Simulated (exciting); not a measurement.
# TlF: the Tl L₃ edge from the Bethe–Salpeter equation

How far do the exchange and direct terms reshape the Tl L₃ edge of TlF?

Program: exciting sodium. Level of theory: X-ray absorption, core-level Bethe-Salpeter equation, exchange and statically screened direct term, Tamm-Dancoff, all-electron LAPW+lo LDA. Results are calculated unless marked as measured.

The database entry behind the starting cell is an old determination (1935), so it need not match the best structure at ambient conditions.

### Step 1. The starting structure

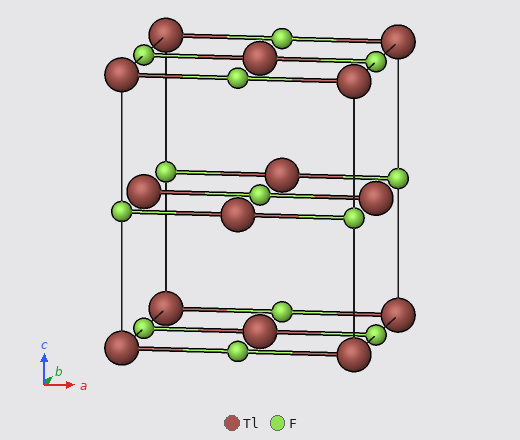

The starting structure, seen slightly off an axis (thallium brown, fluorine green). This picture shows the conventional cell, with its axes. Some periodic images of atoms are drawn too.

Coordinates:

```xyz
2
Lattice="0.0000 2.7475 3.0400 2.5900 0.0000 3.0400 2.5900 2.7475 0.0000" Properties=species:S:1:pos:R:3 pbc="T T T"
Tl    0.0000    0.0000    0.0000
F     2.5900    2.7475    3.0400
```

Differences between curves are given as r.m.s. difference over r.m.s. height.

### Step 2. Ground state

The species files are the program's own, with muffin-tin radii set in the input.

The input, input.xml:

```
<input>
  <title>TlF</title>
  <structure speciespath="." autormt="false" epslat="1.0e-5">
    <crystal>
      <basevect>0.0000000000 5.1920225265 5.7447674178</basevect>
      <basevect>4.8943906619 0.0000000000 5.7447674178</basevect>
      <basevect>4.8943906619 5.1920225265 0.0000000000</basevect>
    </crystal>
    <species speciesfile="Tl.xml" rmt="2.300">
      <atom coord="0.0000000000 0.0000000000 0.0000000000"/>
    </species>
    <species speciesfile="F.xml" rmt="2.300">
      <atom coord="0.5000000000 0.5000000000 0.5000000000"/>
    </species>
  </structure>
  <groundstate do="fromscratch" xctype="LDA_PW" ngridk="4 4 4" rgkmax="7" gmaxvr="14" nempty="8" swidth="0.001" maxscl="100" epsengy="1e-5"/>
</input>
```

On the command line:

```sh
OMP_NUM_THREADS=1 mpirun -n 2 exciting
```

Numbers of over 12 decimals in the logs are rounded to 6 here.

What it wrote:

```text
EXCITING SODIUM started
********************************************************************************
* Ground-state run starting from atomic densities                              *
********************************************************************************
+ Starting initialization                                                      +
[... lattice and species ...]
 Spin treatment                             :    spin-unpolarised
 Number of Bravais lattice symmetries       :       8
[...]
+ Self-consistent loop stopped                                                 +
 STATE.OUT is written
********************************************************************************
* Groundstate module stopped                                                   *
********************************************************************************
 Total time spent (seconds)                 :        50.93
- CAUTION! Warnings have been written in file WARNING.OUT !                    -
| EXCITING SODIUM stopped                                                      =
[key lines of the parts left out:]
Total energy                               :    -20376.92297284
Fermi energy                               :         0.08669563
```

Wall time 54 s (2 MPI ranks of Intel Xeon at 2.50GHz (Skylake/Cascade Lake), shared host).

The warnings file holds hints only, no warning.

The mesh shows a gap of 1.79 eV. Core levels (Dirac, from the valence top):

```csv
atom,level,energy (eV)
Tl,3s1/2,-3621.2
Tl,3p1/2,-3347.3
Tl,3p3/2,-2888.6
Tl,3d3/2,-2435.8
Tl,3d5/2,-2337.8
Tl,4s1/2,-802.9
Tl,4p1/2,-685.0
Tl,4p3/2,-573.2
Tl,4d3/2,-380.6
Tl,4d5/2,-359.8
Tl,4f5/2,-110.8
Tl,4f7/2,-106.2
Tl,5s1/2,-124.9
```

### Step 3. A richer basis for the empty states

Each species file gets more local orbitals, built from u and its energy derivative at 0.15 Ha and u at 0.9 Ha.

input.xml is that of step 2.

The input, SPECIES.xml, added lines:

```
<lo l="L">  <!-- L = 0, 1, 2, and 3 from Cs on -->
  <wf matchingOrder="0" trialEnergy="0.1500" searchE="false"/>
  <wf matchingOrder="1" trialEnergy="0.1500" searchE="false"/>
  <wf matchingOrder="0" trialEnergy="0.9000" searchE="false"/>
</lo>
```

On the command line:

```sh
OMP_NUM_THREADS=1 mpirun -n 2 exciting
```

What it wrote:

```text
EXCITING SODIUM started
********************************************************************************
* Ground-state run starting from atomic densities                              *
********************************************************************************
+ Starting initialization                                                      +
[... lattice and species ...]
 Spin treatment                             :    spin-unpolarised
 Number of Bravais lattice symmetries       :       8
[...]
+ Self-consistent loop stopped                                                 +
 STATE.OUT is written
********************************************************************************
* Groundstate module stopped                                                   *
********************************************************************************
 Total time spent (seconds)                 :        53.05
- CAUTION! Warnings have been written in file WARNING.OUT !                    -
| EXCITING SODIUM stopped                                                      =
[key lines of the parts left out:]
Total energy                               :    -20376.92345726
Fermi energy                               :         0.08706798
```

Elapsed: 56 s, on 2 MPI ranks.

Against the first ground state the total energy moves by -7 meV an atom and the gap by -0.01 eV.

### Step 4. Screening, kernels and BSE for Tl atom 1

The absorber has 2 F at 2.59 Å, 2 F at 2.75 Å and 2 F at 3.04 Å (distorted octahedral, site symmetry mmm).

input.xml, as its differences from that of step 3:

```diff
@@ -15,3 +15,19 @@
   </structure>
-  <groundstate do="fromscratch" xctype="LDA_PW" ngridk="4 4 4" rgkmax="7" gmaxvr="14" nempty="8" swidth="0.001" maxscl="100" epsengy="1e-5"/>
+  <groundstate do="skip" xctype="LDA_PW" ngridk="4 4 4" rgkmax="7" gmaxvr="14" nempty="8" swidth="0.001" maxscl="100" epsengy="1e-5"/>
+  <xs xstype="BSE" ngridk="4 4 4" ngridq="4 4 4" vkloff="0.097 0.273 0.493" rgkmax="7" nempty="21" gqmax="3" lmaxapwwf="5" lmaxemat="3" broad="0.10400" tevout="true">
+    <energywindow intv="459.796 461.413" points="439"/>
+    <screening screentype="full" nempty="39"/>
+    <BSE xas="true" xasspecies="1" xasatom="1" xasedge="L3" bsetype="singlet" nstlxas="1 17"/>
+    <qpointset>
+      <qpoint>0 0 0</qpoint>
+    </qpointset>
+    <plan>
+      <doonly task="xsgeneigvec"/>
+      <doonly task="writepmatxs"/>
+      <doonly task="scrgeneigvec"/>
+      <doonly task="scrwritepmat"/>
+      <doonly task="screen"/>
+      <doonly task="scrcoulint"/>
+    </plan>
+  </xs>
 </input>
```

The input, input.xml for the exchange start (cutoff and plan only):

```
  gqmax="2"
  <plan>
    <doonly task="exccoulint"/>
  </plan>
```

The input, input.xml for the last start (plan only):

```
  <plan>
    <doonly task="bse"/>
  </plan>
```

On the command line:

```sh
OMP_NUM_THREADS=1 mpirun -n 2 exciting
OMP_NUM_THREADS=1 mpirun -n 2 exciting
OMP_NUM_THREADS=2 exciting
```

What it wrote:

```text
| EXCITING SODIUM started for task xsgeneigvec ( 301)                          =
One-shot GS runs for BSE calculations
One-shot GS runs for k+qmt/2 grids
Info(xsgeneigvec): Generating eigenvectors for Q-point      1
Info(xsgeneigvec): Generation of eigenvectors finished
| EXCITING SODIUM started for task writepmatxs ( 320)                          =
Info(writepmatxs): Momentum matrix elements finished
| EXCITING SODIUM started for task scrgeneigvec ( 401)                         =
One-shot GS runs for BSE calculations
One-shot GS runs for k+qmt/2 grids
[...]
Info(setup_bse_block): Setting up RR part of hamiltonian
Info(setup_bse_block): Singlet spin state
Info(bse): Diagonalizing RR Hamiltonian (TDA)
Info(bse): Invoking Lapack routine ZHEEVR
      4352 eigen solutions found in the interval:
         i1=       1 i2=    4352
Info(bse): Writing excition energies and oscillator strengths to text file.
Info(makespectrum_dist): Making spectrum using formula for coupling with time reversed AR basis.
Info(makespectrum_dist): Using formalism for vanishing momentum transfer.
Info(writederived): Writing quantities derived from the macroscopic dielectric function.
Info(bselauncher): Spectrum finished for iqmt=  1
Info(bselauncher): All done for BSE type singlet
```

Wall time 37 min (2 MPI ranks).

Wall time by task: xsgeneigvec 15 s, writepmatxs 51 s, scrgeneigvec 8.9 s, scrwritepmat 7 s, screen 7 min, scrcoulint 9.9 min, exccoulint 14 min, bse 4.7 min.

The Tl L₃ spectrum of Tl atom 1 (energy from the Kohn–Sham onset, core level to the lowest empty state found on the meshes used, 12523.69 eV; the ground-state mesh sets it, and the shifted mesh has its lowest transition 0.41 eV above it; Im ε scaled to the maximum of the singlet run; cut below the end of the band set):

```csv
E (eV),isotropic,ε ∥ a,ε ∥ b,ε ∥ c
-12.0,0.03,0.03,0.03,0.03
-11.0,0.04,0.04,0.04,0.04
-10.0,0.04,0.04,0.04,0.04
-9.0,0.05,0.05,0.05,0.05
-8.0,0.05,0.05,0.05,0.05
-7.0,0.06,0.06,0.06,0.06
-6.0,0.07,0.07,0.07,0.07
-5.0,0.08,0.08,0.08,0.08
-4.0,0.09,0.09,0.09,0.09
-3.0,0.11,0.11,0.11,0.11
-2.0,0.13,0.13,0.13,0.13
-1.0,0.16,0.16,0.17,0.17
0.0,0.21,0.20,0.21,0.21
1.0,0.26,0.25,0.26,0.26
2.0,0.31,0.30,0.31,0.31
3.0,0.37,0.36,0.37,0.37
4.0,0.43,0.41,0.43,0.43
5.0,0.50,0.48,0.50,0.51
6.0,0.59,0.57,0.59,0.61
7.0,0.70,0.68,0.70,0.71
8.0,0.82,0.81,0.82,0.82
9.0,0.92,0.92,0.93,0.91
10.0,0.98,0.99,1.00,0.96
11.0,1.00,1.01,1.01,0.98
12.0,0.97,0.99,0.97,0.94
13.0,0.91,0.94,0.91,0.88
14.0,0.85,0.88,0.86,0.81
15.0,0.79,0.83,0.80,0.75
16.0,0.74,0.78,0.74,0.71
17.0,0.71,0.75,0.71,0.68
18.0,0.71,0.75,0.71,0.67
19.0,0.72,0.76,0.72,0.68
20.0,0.72,0.76,0.73,0.69
```

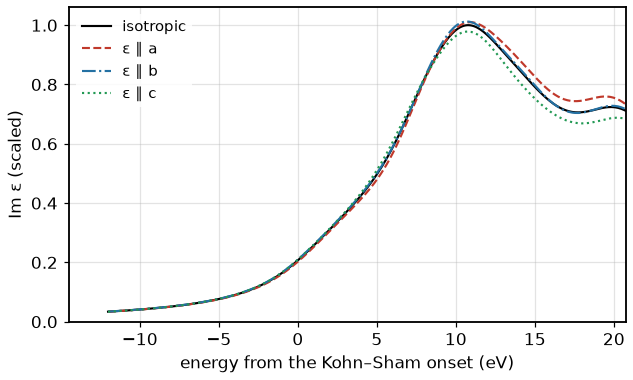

The Tl L₃ edge of Tl atom 1.

Maxima (height): 10.7 eV (1.00) and 19.8 eV (0.72).

The Hamiltonian has 4352 rows. The lowest groups of eigenvalues and the brightest ones, on the scale above (the program counts from the shifted mesh's onset, 0.41 eV higher). Core spinors bring spin-forbidden partners, so dark means forbidden by spin or by symmetry, and the shifted mesh splits states that symmetry would keep together:

```csv
energy (eV),states within 10 meV,relative strength
-0.868,4,1.3e-4
-0.512,4,0.0016
-0.297,4,0.0019
-0.022,4,0.0039
0.118,4,0.026
0.192,4,0.033
1.599,8,0.065
7.328,4,0.84
8.089,4,1.00
9.607,4,0.56
9.802,8,0.69
10.334,4,0.54
10.446,4,0.73
10.814,8,0.82
```

### Step 5. Independent particles

input.xml, as its differences from that of step 4:

```diff
@@ -19,3 +19,3 @@
     <screening screentype="full" nempty="39"/>
-    <BSE xas="true" xasspecies="1" xasatom="1" xasedge="L3" bsetype="singlet" nstlxas="1 17"/>
+    <BSE xas="true" xasspecies="1" xasatom="1" xasedge="L3" bsetype="IP" nstlxas="1 17"/>
     <qpointset>
@@ -24,8 +24,3 @@
     <plan>
-      <doonly task="xsgeneigvec"/>
-      <doonly task="writepmatxs"/>
-      <doonly task="scrgeneigvec"/>
-      <doonly task="scrwritepmat"/>
-      <doonly task="screen"/>
-      <doonly task="scrcoulint"/>
+      <doonly task="bse"/>
     </plan>
```

On the command line:

```sh
OMP_NUM_THREADS=2 exciting
```

What it wrote:

```text
| EXCITING SODIUM started for task bse ( 445)                                  =
Info(bselauncher): Init time:    3.224877
Info(bselauncher): Setting up and diagonalizing BSE Hamiltonian.
Info(bselauncher): Using momentum transfer vectors from list :   1 to  1
Info(bselauncher): Distributing qmt-points over   1 processes.
Info(bselauncher): BSE type: IP
Info(bselauncher): Momentum transfer list index: iqmt=  1
Info(bselauncher): Momentum transfer: vqmtl=   0.000   0.000   0.000
Info(bse): Inspecting occupations...
Info(setranges_modxs): Number of non-reduced k-points:       64
[...]
highest unoccupied state:  30
  Opening gap with a scissor of:      0.000/H      0.000/eV
Info(select_transitions): Number of participating transitions:    4352
Info(bse): Selecting transitions...
Info(bse):bsegap (eV): 12524.103481
Info(bse): IP requested, nothing much to do
Info(bse): Writing excition energies and oscillator strengths to text file.
Info(makespectrum_dist): Making spectrum using formula for coupling with time reversed AR basis.
Info(makespectrum_dist): Using formalism for vanishing momentum transfer.
Info(writederived): Writing quantities derived from the macroscopic dielectric function.
Info(bselauncher): Spectrum finished for iqmt=  1
Info(bselauncher): All done for BSE type IP
```

Wall time 6 s (2 threads).

Maxima (height): 14.3 eV (0.88); the curve is highest at the end of the window. Against the singlet run the r.m.s. difference is 30 %. Moving the earlier curve by +3.8 eV leaves 9 %. The highest maximum lies at 14.3 eV (0.88), against 10.7 eV (1.00).

### Step 6. Exchange alone

input.xml, as its differences from that of step 5:

```diff
@@ -19,3 +19,3 @@
     <screening screentype="full" nempty="39"/>
-    <BSE xas="true" xasspecies="1" xasatom="1" xasedge="L3" bsetype="IP" nstlxas="1 17"/>
+    <BSE xas="true" xasspecies="1" xasatom="1" xasedge="L3" bsetype="RPA" nstlxas="1 17"/>
     <qpointset>
```

On the command line:

```sh
OMP_NUM_THREADS=2 exciting
```

What it wrote:

```text
| EXCITING SODIUM started for task bse ( 445)                                  =
Info(bselauncher): Init time:    3.259865
Info(bselauncher): Setting up and diagonalizing BSE Hamiltonian.
Info(bselauncher): Using momentum transfer vectors from list :   1 to  1
Info(bselauncher): Distributing qmt-points over   1 processes.
Info(bselauncher): BSE type: RPA
Info(bselauncher): Momentum transfer list index: iqmt=  1
Info(bselauncher): Momentum transfer: vqmtl=   0.000   0.000   0.000
Info(bse): Inspecting occupations...
Info(setranges_modxs): Number of non-reduced k-points:       64
[...]
Info(setup_bse_block): Setting up RR part of hamiltonian
Info(setup_bse_block): Using RPA approximation
Info(bse): Diagonalizing RR Hamiltonian (TDA)
Info(bse): Invoking Lapack routine ZHEEVR
      4352 eigen solutions found in the interval:
         i1=       1 i2=    4352
Info(bse): Writing excition energies and oscillator strengths to text file.
Info(makespectrum_dist): Making spectrum using formula for coupling with time reversed AR basis.
Info(makespectrum_dist): Using formalism for vanishing momentum transfer.
Info(writederived): Writing quantities derived from the macroscopic dielectric function.
Info(bselauncher): Spectrum finished for iqmt=  1
Info(bselauncher): All done for BSE type RPA
```

Elapsed: 4.4 min, on 2 threads.

Maxima (height): 14.3 eV (0.88); the curve is highest at the end of the window. The spectrum is that of the independent-particle run within 1 %.

### Step 7. Coarser mesh

Changed against the first singlet run: k mesh from 4×4×4 to 2×2×2.

input.xml, as its differences from that of step 6:

```diff
@@ -16,6 +16,6 @@
   <groundstate do="skip" xctype="LDA_PW" ngridk="4 4 4" rgkmax="7" gmaxvr="14" nempty="8" swidth="0.001" maxscl="100" epsengy="1e-5"/>
-  <xs xstype="BSE" ngridk="4 4 4" ngridq="4 4 4" vkloff="0.097 0.273 0.493" rgkmax="7" nempty="21" gqmax="3" lmaxapwwf="5" lmaxemat="3" broad="0.10400" tevout="true">
+  <xs xstype="BSE" ngridk="2 2 2" ngridq="2 2 2" vkloff="0.097 0.273 0.493" rgkmax="7" nempty="21" gqmax="3" lmaxapwwf="5" lmaxemat="3" broad="0.10400" tevout="true">
     <energywindow intv="459.796 461.413" points="439"/>
     <screening screentype="full" nempty="39"/>
-    <BSE xas="true" xasspecies="1" xasatom="1" xasedge="L3" bsetype="RPA" nstlxas="1 17"/>
+    <BSE xas="true" xasspecies="1" xasatom="1" xasedge="L3" bsetype="singlet" nstlxas="1 17"/>
     <qpointset>
@@ -24,3 +24,8 @@
     <plan>
-      <doonly task="bse"/>
+      <doonly task="xsgeneigvec"/>
+      <doonly task="writepmatxs"/>
+      <doonly task="scrgeneigvec"/>
+      <doonly task="scrwritepmat"/>
+      <doonly task="screen"/>
+      <doonly task="scrcoulint"/>
     </plan>
```

The input, input.xml for the exchange start (cutoff and plan only):

```
  gqmax="2"
  <plan>
    <doonly task="exccoulint"/>
  </plan>
```

The input, input.xml for the last start (plan only):

```
  <plan>
    <doonly task="bse"/>
  </plan>
```

On the command line:

```sh
OMP_NUM_THREADS=1 mpirun -n 2 exciting
OMP_NUM_THREADS=1 mpirun -n 2 exciting
OMP_NUM_THREADS=2 exciting
```

What it wrote:

```text
| EXCITING SODIUM started for task xsgeneigvec ( 301)                          =
One-shot GS runs for BSE calculations
One-shot GS runs for k+qmt/2 grids
Info(xsgeneigvec): Generating eigenvectors for Q-point      1
Info(xsgeneigvec): Generation of eigenvectors finished
| EXCITING SODIUM started for task writepmatxs ( 320)                          =
Info(writepmatxs): Momentum matrix elements finished
| EXCITING SODIUM started for task scrgeneigvec ( 401)                         =
One-shot GS runs for BSE calculations
One-shot GS runs for k+qmt/2 grids
[...]
Info(setup_bse_block): Setting up RR part of hamiltonian
Info(setup_bse_block): Singlet spin state
Info(bse): Diagonalizing RR Hamiltonian (TDA)
Info(bse): Invoking Lapack routine ZHEEVR
       544 eigen solutions found in the interval:
         i1=       1 i2=     544
Info(bse): Writing excition energies and oscillator strengths to text file.
Info(makespectrum_dist): Making spectrum using formula for coupling with time reversed AR basis.
Info(makespectrum_dist): Using formalism for vanishing momentum transfer.
Info(writederived): Writing quantities derived from the macroscopic dielectric function.
Info(bselauncher): Spectrum finished for iqmt=  1
Info(bselauncher): All done for BSE type singlet
```

It took 3.3 min on 2 MPI ranks.

These settings are cheaper. Against the singlet run the r.m.s. difference is 3 %. The highest maximum lies at 11.3 eV (0.98), against 10.7 eV (1.00). The first bright state moves from 1.60 to 0.21 eV. The lowest bare transition of this run lies at 1.24 eV, against 0.41. A coarse mesh samples few band energies, and it inflates the long-range part of the attraction.

```csv
E (eV),first run,this run
-12.0,0.03,0.03
-11.0,0.04,0.04
-10.0,0.04,0.04
-9.0,0.05,0.05
-8.0,0.05,0.05
-7.0,0.06,0.06
-6.0,0.07,0.07
-5.0,0.08,0.08
-4.0,0.09,0.09
-3.0,0.11,0.11
-2.0,0.13,0.14
-1.0,0.16,0.17
0.0,0.21,0.21
1.0,0.26,0.26
2.0,0.31,0.32
3.0,0.37,0.37
4.0,0.43,0.42
5.0,0.50,0.48
6.0,0.59,0.57
7.0,0.70,0.69
8.0,0.82,0.81
9.0,0.92,0.91
10.0,0.98,0.96
11.0,1.00,0.98
12.0,0.97,0.98
13.0,0.91,0.94
14.0,0.85,0.89
15.0,0.79,0.82
16.0,0.74,0.76
17.0,0.71,0.73
18.0,0.71,0.74
19.0,0.72,0.76
20.0,0.72,0.76
```

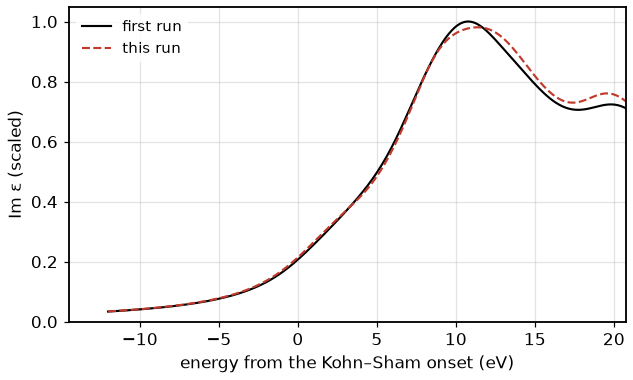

This run beside the first singlet run.

### Step 8. From independent particles to the full kernel

```csv
level,curve passes 0.15 (eV),highest maximum (eV),its height
IP,1.5,14.3,0.88
RPA,1.5,14.3,0.88
singlet,-1.4,10.7,1.00
```

```csv
E (eV),IP,RPA,singlet
-12.0,0.03,0.03,0.03
-11.0,0.03,0.03,0.04
-10.0,0.03,0.03,0.04
-9.0,0.03,0.03,0.05
-8.0,0.04,0.04,0.05
-7.0,0.04,0.04,0.06
-6.0,0.04,0.04,0.07
-5.0,0.05,0.05,0.08
-4.0,0.06,0.06,0.09
-3.0,0.07,0.07,0.11
-2.0,0.08,0.08,0.13
-1.0,0.09,0.09,0.16
0.0,0.11,0.11,0.21
1.0,0.14,0.14,0.26
2.0,0.17,0.17,0.31
3.0,0.20,0.20,0.37
4.0,0.23,0.23,0.43
5.0,0.26,0.26,0.50
6.0,0.31,0.31,0.59
7.0,0.36,0.36,0.70
8.0,0.44,0.44,0.82
9.0,0.53,0.53,0.92
10.0,0.63,0.63,0.98
11.0,0.73,0.73,1.00
12.0,0.81,0.81,0.97
13.0,0.86,0.86,0.91
14.0,0.88,0.88,0.85
15.0,0.88,0.88,0.79
16.0,0.86,0.86,0.74
17.0,0.83,0.83,0.71
18.0,0.81,0.81,0.71
19.0,0.81,0.81,0.72
20.0,0.85,0.85,0.72
```

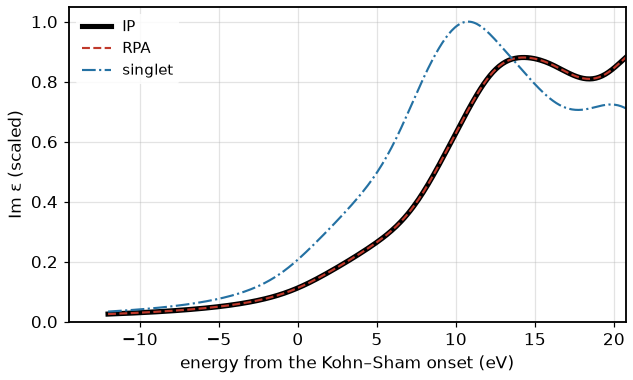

The spectrum at each level.

### Step 9. Summary of results

```
absorber and edge   : Tl L₃, atom 1
surroundings        : 2 F at 2.59 Å, 2 F at 2.75 Å and 2 F at 3.04 Å (distorted octahedral, site symmetry mmm)
first bright state  : 1.60 eV from the Kohn–Sham onset, on this mesh
highest maximum     : 10.7 eV
cost of the BSE run : 37 min on 2 MPI ranks of Intel Xeon at 2.50GHz (Skylake/Cascade Lake), shared host; the last task ran on as many threads
```

Is a core exciton bound? No bright one: the first bright state (over 5 % of the brightest) lies at 1.60 eV from the Kohn–Sham onset and at 1.19 eV from the lowest bare transition of its own mesh; weaker or dark states reach down to -0.87 eV. Exchange alone changes the independent-particle spectrum by 0.0 % r.m.s. Binding energies aren't converged on 64 k points, and fine structure above the first lines is partly noise of the mesh. Exchange and the short-range direct term aren't converged in the kernel cutoff. The zero comes from the unshifted 4×4×4 ground-state mesh; it is exact only where the band minimum lies on that mesh. The conduction states carry no spin here, so the exchange coupling to the spinor core hole is only partly held. This core level is treated alone, with no coupling to its spin–orbit partner. The Kohn–Sham onset, 12524 eV, is no photon energy (tabulated edge of the element: 12658 eV): the scale needs a rigid shift. Bands and screening come from semilocal DFT, whose small gap overscreens. Vibrations and energy-dependent lifetimes are left out. The structure is a published determination, not relaxed.

[Banner, clock and machine lines of the logs are left out without a mark of their own.]

[Logs are printed without paths, hosts, clocks, repeated set-up lines and the standing remarks that a program may print on its own settings, such as how far it seeks lower states.]

[Hosts, paths, dates, database ids (printed as entryN), source tags and the programs' standing remarks are cut or masked in the printed files.]
